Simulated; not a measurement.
# Monolayer TlBr as photoemission might map it

A single sheet of TlBr, cut from the crystal (space group Cmcm), with relaxed atoms (a = 4.367 Å and b = 4.341 Å in the plane). On the left, the states along lines of the zone; on the right, cuts at fixed wave vector, each scaled to its own maximum. Calculated with the LDA functional (a plane-wave cutoff of 420 eV and 6 × 6 × 1 k-points). Zero is the highest filled state on the path.

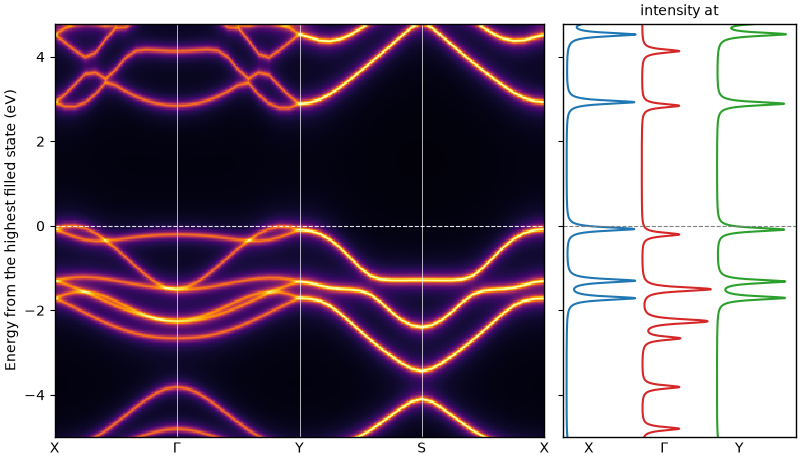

## Read from the plot

1. At which energies does the curve at Γ peak, counting down from zero?
2. Is this a metal or does it have a gap?

## Answers

1. At −0.21, −1.50 and −2.26 eV (and deeper ones).
2. The highest filled state on the path lies between X and Γ, about 17 % of the way from X, the lowest empty one between Y and Γ, about 8 % of the way from Y: an indirect gap of 2.79 eV, with 2.80 eV for the smallest vertical step, between Y and Γ, about 17 % of the way from Y. The two differ so little that spin–orbit coupling, another lattice constant or another functional could make the gap direct.

For this picture levels are drawn 100 meV wide (full width at half height), and joined by number between the computed points, so a crossing can look like a narrow gap; bright means much weight. Kohn–Sham levels stand in for the energies that photoemission would measure, and matrix elements, which fade or hide some bands in a real spectrum, are left out. Photoemission itself sees only the part below zero. TlBr itself normally takes another structure. Gaps from this functional are too small as a rule. Spin–orbit coupling is left out. It splits the 6p states of Tl by over 1 eV, so the real states there look different.

The run (SCF, states at listed k-points, fields at the nuclei and DOS, LDA, TlBr, 4 atoms, k-mesh 6×6×1, cutoff 420 eV) took 8.2 s on 8 threads of Arm Neoverse N1, shared host.
